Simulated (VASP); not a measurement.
# Infrared lines of GaN

GaN, cubic, space group F4̄3m (No. 216); a = 4.461 Å. Zone-centre modes computed with LDA in VASP (11 × 11 × 11 k-points), at the computed lattice constants. Each line is drawn with a width of 10 cm⁻¹, chosen for the plot; the lines are those of transverse modes, and the longitudinal ones of polar modes lie higher.

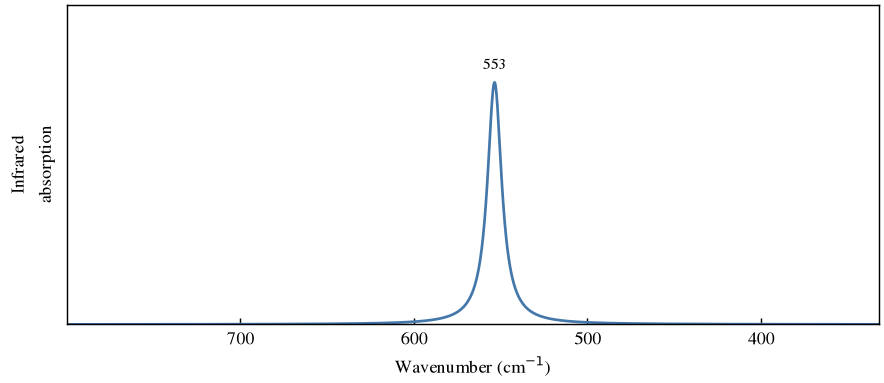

With two atoms in the primitive cell there are 3 optical modes. The two transverse ones lie at 553.5 cm⁻¹; the longitudinal one is lifted by its electric field.

Cost of the run (VASP, DFPT phonons and dielectric response, LDA, GaN, 2 atoms, k-mesh 11×11×11, cutoff 520 eV): 5.6 min of wall time on 2 MPI ranks of AMD EPYC 7R43 (Zen 3), shared host.
